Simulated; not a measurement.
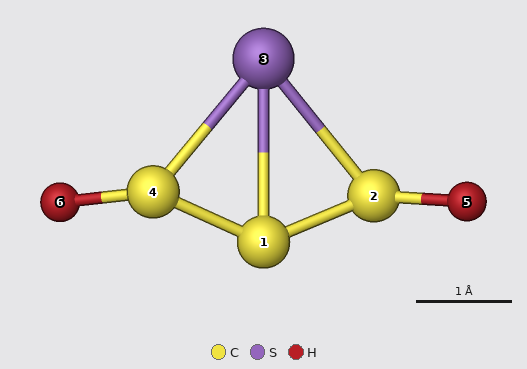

Fig. 1: The structure (ball-and-stick view, seen on its broad side; atoms are numbered from 1 in the order of the input). Bond lengths as drawn: C–C 1.32 Å, C–H 1.08 Å and C–S 1.88 to 1.93 Å.

**C3H2S: single-point calculation**

C3H2S, computed with RKS wB97M-V/def2-TZVPP.

The geometry comes from this level: PBE0-D4/def2-TZVP.

**The input**
```yaml
crystal:
  periodic: [false, false, false]
  atoms:
    - {symbol: C, position_ang: [-0.542019, -0.135588, -0.295415]}
    - {symbol: C, position_ang: [0.518438, -0.352962, -1.054828]}
    - {symbol: S, position_ang: [1.114221, 0.278750, 0.607220]}
    - {symbol: C, position_ang: [-0.731304, 0.299754, 0.938735]}
    - {symbol: H, position_ang: [0.888350, -1.265344, -1.497353]}
    - {symbol: H, position_ang: [-1.247688, 1.175389, 1.301641]}
basis:
  gaussian: {orbitals: def2-TZVPP}
hamiltonian: {xc: {name: wB97M-V}}
```

Run on 2 threads of Arm Neoverse V2, 108 GiB of memory available, shared host.

Command:
```bash
dft run in.yaml --threads 2 --pin off --events-out ev --progress --plain --max-ram 4352MiB
```

**Log**
```
Functional definition: wB97M-V
  name "wB97M-V"
  cite "Mardirossian & Head-Gordon, J. Chem. Phys. 144, 214110 (2016) doi:10.1063/1.4952647"
  cite "Becke, J. Chem. Phys. 107, 8554 (1997) doi:10.1063/1.475007"
  cite "Vydrov & Van Voorhis, J. Chem. Phys. 133, 244103 (2010) doi:10.1063/1.3521275"
  # Of w^i u^j: cxij and so on, Table III.
  parameter omega = 0.3/bohr
  parameter cx = 0.15
  parameter cx01 = 1.007
  parameter cx10 = 0.259
  parameter css00 = 0.443
  parameter css04 = -1.437
  parameter css10 = -4.535
  parameter css20 = -3.390
  parameter css43 = 4.278
  parameter cos00 = 1.000
  parameter cos10 = 1.358
  parameter cos20 = 2.924
  parameter cos21 = -8.812
  parameter cos60 = -1.390
  parameter cos61 = 9.142
  parameter b = 6.0
  parameter c = 0.01
  gx(w, u) = 1 - cx + cx01*u + cx10*w
  gss(w, u) = css00 + css04*u^4 + css10*w + css20*w^2 + css43*w^4*u^3
  gos(w, u) = cos00 + cos10*w + (cos20 + cos21*u)*w^2 + (cos60 + cos61*u)*w^6
  exchange = spin_sum(e_x_unif_sr(omega)*gx(b97_w, b97_u_x)) + cx*exact_x_sr(omega) + exact_x_lr(omega)
  correlation = spin_sum(e_c_pw_mod_same_spin*gss(b97_w, b97_u_same))
      + integral(e_c_pw_mod_opposite_spin*gos(b97_w_opposite, b97_u_opposite)) + vv10(b, c)
949 factors; their error is unknown
204 factors; integrals over basis functions are off by at most 8.3e-6 eV
mean field evaluation 1: about -13970.4707 eV, gradient 3.3e1 eV
mean field evaluation 2: about -13971.2366 eV, gradient 2.8e1 eV
mean field evaluation 4: about -13973.0761 eV, gradient 1.8e0 eV
mean field evaluation 8: about -13973.0951 eV, gradient 1.1e-1 eV
mean field evaluation 16: about -13973.0993 eV, gradient 6.8e-4 eV
mean field -13973.09931942 eV, -513.5019286818 hartree, gradient 7.7e-5 eV, S^2 0.000000; 0 other end points of the search recorded, 0 dependent functions left out
reference -13973.09935710 eV, -513.5019300664 hartree; 18, 18 occupied and 145, 145 virtual orbitals, 949 factors
Total energy: -13973.09935710 eV, -513.5019300664 hartree
```

**Results in brief**

```tsv
quantity	value
outcome	converged
total energy	−13973.0994 eV
SCF solution under orbital rotations	stable
wall time	7 s (CPU time 13 s)
peak memory	0.39 GiB
```
